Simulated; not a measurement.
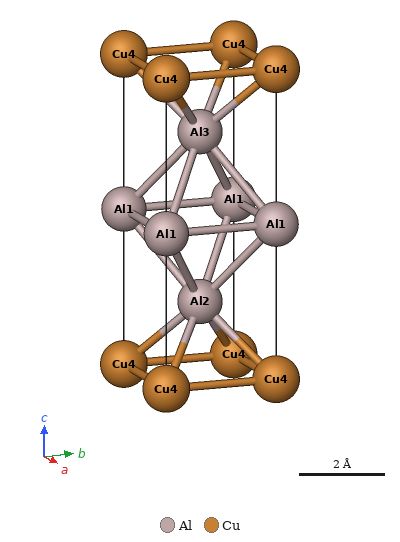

Figure 1. The structure as given in the input (ball-and-stick view of the cell of the calculation, seen slightly off an axis; atoms are numbered from 1 in the order of the input).

# Run report: Al₃Cu, single-point calculation

System: Al₃Cu (P4/mmm, 4 atoms in the cell).
Method: DFT PBE, scalar-relativistic, plane waves, PAW; levels and slopes on a dense k mesh at the converged density, no spin polarisation.

The structure derives from a Materials Project entry. Figures and captions count atoms from 1; the log counts them from 0 in places.

The input
```yaml
crystal:
  lattice:
    - [2.77840543, 0.0, 0.0]
    - [0.0, 2.77840543, 0.0]
    - [0.0, 0.0, 7.51340341]
  atoms:
    - { symbol: Al, position: [0.0, 0.0, 0.5] }
    - { symbol: Al, position: [0.5, 0.5, 0.22611551] }
    - { symbol: Al, position: [0.5, 0.5, 0.77388449] }
    - { symbol: Cu, position: [0.0, 0.0, 0.0] }
basis:
  ecutwfc: 420
kpoints:
  mp_grid: { grid: [14, 14, 6] }
hamiltonian:
  xc: pbe
scf:
  occupations: { method: gaussian, width: 0.05 }
output:
  forces: true
  eigenvalues: true
  eigenstates:
    nscf_kmesh: { grid: [32, 32, 12] }
    top_band: c6
    de_dk: true
    localisation: true
  stress: true
checkpoint:
  write: ck
  compress: false
  write_wavefunctions: false
  write_every: 100000
```

Command:
```bash
dft run input.yaml --threads 1 --pin off --max-ram 3072MiB --backend cpu --events-out ev --progress --plain --runs-dir out
```

What the program printed
```
Engine: dft, x86_64-unknown-linux-gnu
Pseudopotentials: kind: paw
Pseudopotential: Al, paw, valence charge 3, recommended cutoff 420 eV (normal), Al.paw
Pseudopotential: Cu, paw, valence charge 19, recommended cutoff 420 eV (normal), Cu.paw
Functional definition: PBE
  parameter kappa = 0.804
  parameter beta = 0.06672455060314922
  exchange = pbe_x(kappa = kappa, mu = beta*pi^2/3)
  correlation = pbe_c(beta = beta)
Crystal: 4 atoms, lattice volume = 58.000 Å³
Basis set: ecut = 420 eV, 1157 PW (Γ), exchange–correlation on 40×40×108 points (8 copies of the dense FFT grid, shifted against one another)
Bands: 18, of which v1, the nominal top of the filled ones, is band 14 counted from 1 (13 counted from 0)
Symmetry: 16 space group operations
Space group: P4/mmm (ITA 123), of the structure as read, at distance tolerance 3.9e-5 Å
k-points: 144 of 1176
Non-local potential: Al, projectors of the file, l = 0: 2, l = 1: 2, l = 2: 1
Non-local potential: Cu, projectors of the file, l = 0: 3, l = 1: 2, l = 2: 3, l = 3: 1
PAW form: soft (Blöchl's): semilocal exchange-correlation on the pseudo side does not see the compensation charge
PAW one-centre angular grid: Al, 110 points (default); XC on 64 Gauss nodes
PAW one-centre angular grid: Cu, 590 points (default); XC on 64 Gauss nodes
Initial density: superposition of atomic densities (neutral atoms: chi_scale 0, normalization atom), corrected by the library's trained network
Initial wavefunctions: pseudopotential atomic-orbital guess
Functional: x = pbe(κ = 0.804, μ = 0.2195149727645171), c = pbe(β = 0.06672455060314922)
SCF iter   1: F=—  HF=-8238.043743 eV  |F-HF|=—  |Δ(HF+E_count)|=         —  Δρ=1.75e-3  dr2=8.79e-3  ethr=1.77e-3  ⟨swp⟩=6.5  Hψ=14295  notcnv=0
preconditioner: auto → Kerker (q_TF=auto, 2.416 Å⁻¹)  [metal: Δε(μ)=0.027 eV  Ē_g=7.291 eV  σ=0.050 eV  W_gap=0.29  n_scr=16 (ndim 8)  ℏωp=21.8 eV  f_vac=0.000  D(μ)=1.22/eV (n_scr^D=4)]
SCF iter   2: F=—  HF=-8238.043077 eV  |F-HF|=—  |Δ(HF+E_count)|=   6.66e-4  Δρ=1.18e-3  dr2=4.08e-3  ethr=3.14e-5  ⟨swp⟩=1.0  Hψ=3745  notcnv=0  defer=1
SCF iter   3: F=—  HF=-8238.042544 eV  |F-HF|=—  |Δ(HF+E_count)|=   5.32e-4  Δρ=8.09e-4  dr2=2.90e-4  ethr=1.46e-5  ⟨swp⟩=2.1  Hψ=3243  notcnv=0  defer=1
SCF iter   4: F=—  HF=-8238.042526 eV  |F-HF|=—  |Δ(HF+E_count)|=   1.85e-5  Δρ=5.79e-4  dr2=1.20e-4  ethr=1.04e-6  ⟨swp⟩=2.2  Hψ=4022  notcnv=0  defer=1
SCF iter   5: F=—  HF=-8238.042502 eV  |F-HF|=—  |Δ(HF+E_count)|=   2.38e-5  Δρ=2.06e-4  dr2=1.46e-5  ethr=4.28e-7  ⟨swp⟩=2.2  Hψ=3241  notcnv=0  defer=1
SCF iter   6: F=—  HF=-8238.042683 eV  |F-HF|=—  |Δ(HF+E_count)|=   1.81e-4  Δρ=6.16e-5  dr2=1.39e-6  ethr=5.21e-8  ⟨swp⟩=2.1  Hψ=3384  notcnv=0  defer=1
SCF iter   7: F=—  HF=-8238.042682 eV  |F-HF|=—  |Δ(HF+E_count)|=   1.07e-6  Δρ=1.63e-5  dr2=1.00e-7  ethr=4.95e-9  ⟨swp⟩=2.1  Hψ=3316  notcnv=0  defer=1
SCF iter   8: F=—  HF=-8238.042682 eV  |F-HF|=—  |Δ(HF+E_count)|=   2.03e-8  Δρ=7.17e-7  dr2=4.03e-10  ethr=3.58e-10  ⟨swp⟩=2.0  Hψ=3486  notcnv=0  defer=1
SCF iter   9: F=—  HF=-8238.042682 eV  |F-HF|=—  |Δ(HF+E_count)|=  1.27e-10  Δρ=2.09e-7  dr2=3.19e-11  ethr=1.44e-12  ⟨swp⟩=2.2  Hψ=4122  notcnv=0  defer=1
SCF iter  10: F=-8238.042682 eV  HF=-8238.042682 eV  |F-HF|=1.82e-12  |Δ(HF+E_count)|=  5.46e-12  Δρ=5.48e-8  dr2=1.22e-12  ethr=1.00e-12  ⟨swp⟩=6.1  Hψ=11261  notcnv=0
SCF 1 converged in 10 iterations: F = -8238.042682 eV  dr2 = 1.22e-12
  greatest PAW one-centre occupation: 1.000 electrons in one spin orbital (limit 2), on the Cu atom at site 3 (counted from 0), in its partial waves of l = 0
```

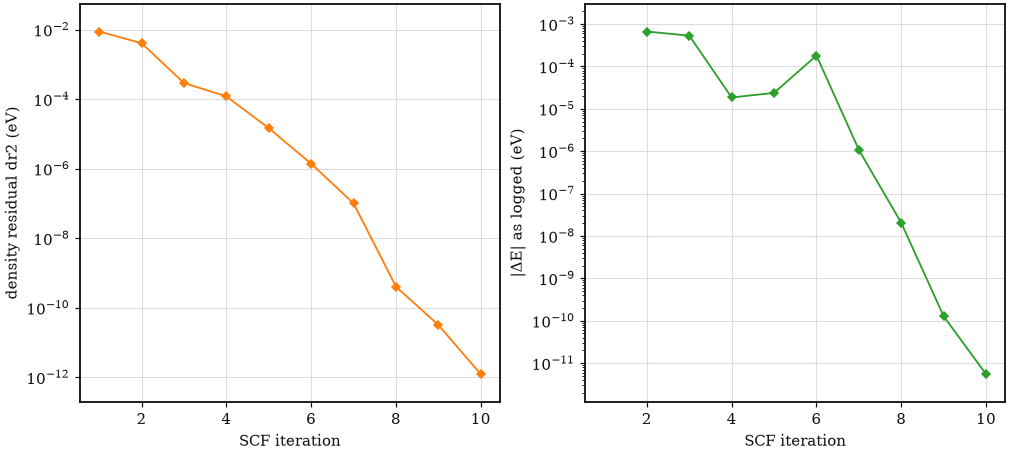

Figure 2. Convergence of the self-consistent field: density residual dr2 and size of the energy change against the SCF iteration. The residual falls at every step.

```
NSCF: frozen V_eff on 1071 k-points
SCF converged after 10 iterations
Free energy (F): -8238.042682 eV
Harris-Foulkes:  -8238.042682 eV  (|F-HF|=1.82e-12)
Internal energy: -8238.041142 eV  (E = F + TS)
E sigma→0 (E₀):  -8238.041912 eV
Entropy (-TS):   -0.001539 eV (-0.385 meV/atom)
Fermi energy:    10.518734 eV
--- Per-component energies (eV) ---
  E_band       = -445.765262
  E_kinetic    = 371.055632
  E_local      = -7461.449678  (includes V_loc(G=0)·N_el)
  E_nonlocal   = 417.427605
  E_hartree    = 3445.007611
  E_xc         = -210.609795
  E_vxc        = -204.911681  (∫ρ·V_xc dr)
  E_paw        = -3062.320925  (= ΣΔE_a)
  E_vpaw       = -457.902710  (= ΣTr[D̂ρ^β])
  E_aug_tail   = 0.000288  (compensation charges beyond the density's cutoff)
  E_ewald      = -1737.151880
  E_smearing   = -0.001539  (= −TS)
  E_closure    = -0.000000  (closes the sum)
  Σ components = -8238.042682   (vs F -8238.042682, Δ=0.00e0)
--- Forces (eV/Å), atoms counted from 1 ---
  atom   1  Al    -0.00000000    -0.00000000     0.00000000
  atom   2  Al     0.00000000     0.00000000    -0.10526396
  atom   3  Al     0.00000000     0.00000000     0.10526396
  atom   4  Cu    -0.00000000    -0.00000000     0.00000000
  max |Σ_I F_I| component: 5.18e-31 eV/Å
--- Stress (GPa, compression-positive) ---
        2.804375       0.000000       0.000000
        0.000000       2.804375       0.000000
        0.000000       0.000000       5.825575
  P = ⅓ Tr σ = 3.8114 GPa (38.114 kbar)
--- Band table (eV; the first three rows and the last of 144) ---
  k-point 0: bands = ["-103.1545", "-60.5571", "-60.4837", "-60.4837", "-0.8671", "1.5795", "1.9368", "5.9916", "6.0827", "6.8910", "6.8910", "7.2820", "8.7139", "11.1366", "16.6352", "16.9875", "16.9875", "18.2816"]
  k-point 1: bands = ["-103.1545", "-60.5571", "-60.4837", "-60.4837", "-0.7944", "0.9570", "2.6824", "5.9916", "6.0032", "6.8910", "6.8910", "7.2820", "8.0700", "11.9786", "16.6317", "17.0561", "17.0561", "18.2631"]
  k-point 2: bands = ["-103.1545", "-60.5571", "-60.4837", "-60.4837", "-0.5794", "0.3214", "3.6746", "5.6229", "5.9917", "6.8910", "6.8910", "7.2440", "7.2820", "13.5271", "16.6246", "17.2568", "17.2568", "17.6189"]
  k-point 143: bands = ["-103.1519", "-60.5537", "-60.5023", "-60.5023", "5.1384", "5.8166", "5.8166", "6.6488", "7.6584", "8.6233", "8.6233", "8.6525", "8.6525", "9.7628", "9.7872", "11.0459", "12.0936", "13.7069"]
--- Fermi surface from the table of eigenstates, both spin states counted (twice the sheets' area in a run without spin) ---
  How far the three rows differ hints at the mesh's error and does not bound it.
  reading                E - E_F (eV)   area (Å⁻²)  resistivity times mean free path along x, y, z (Ω·m²), under one mean free path over the surface
  by tetrahedra               -0.0968       41.694  6.7706e-16  6.7706e-16  8.7909e-16
  by the states' slopes       -0.0927       42.011  6.5846e-16  6.5846e-16  9.2153e-16
  on every second point       -0.0967       37.991  7.3007e-16  7.3007e-16  1.0114e-15
```

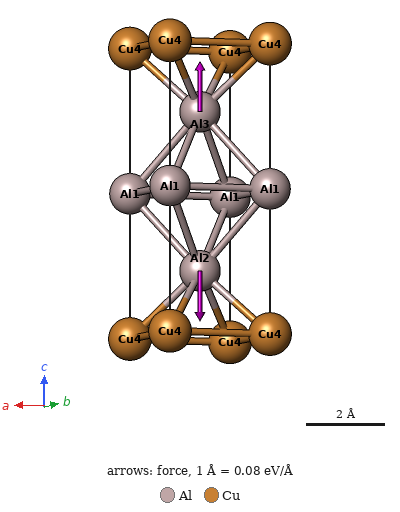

Figure 3. Forces on the atoms as pink arrows (ball-and-stick view of the cell of the calculation, seen at an oblique angle; atoms are numbered from 1 in the order of the input). The largest act on Al2, Al3 (0.11 eV/Å). The geometry is not a stationary point of this energy.

Results in brief

- outcome: converged
- space group (tolerance 0.01 Å): P4/mmm (123)
- electrons treated: 28
- free energy: −8238.0427 eV
- Fermi energy: 10.519 eV
- pressure: 3.81 GPa
- largest force (length of the vector): 0.105 eV/Å
- hardware: 1 thread of Intel Xeon @ 2.90GHz (Ice Lake), 16 GiB of memory available, shared host
- wall time: 53 s
- peak memory: 0.86 GiB
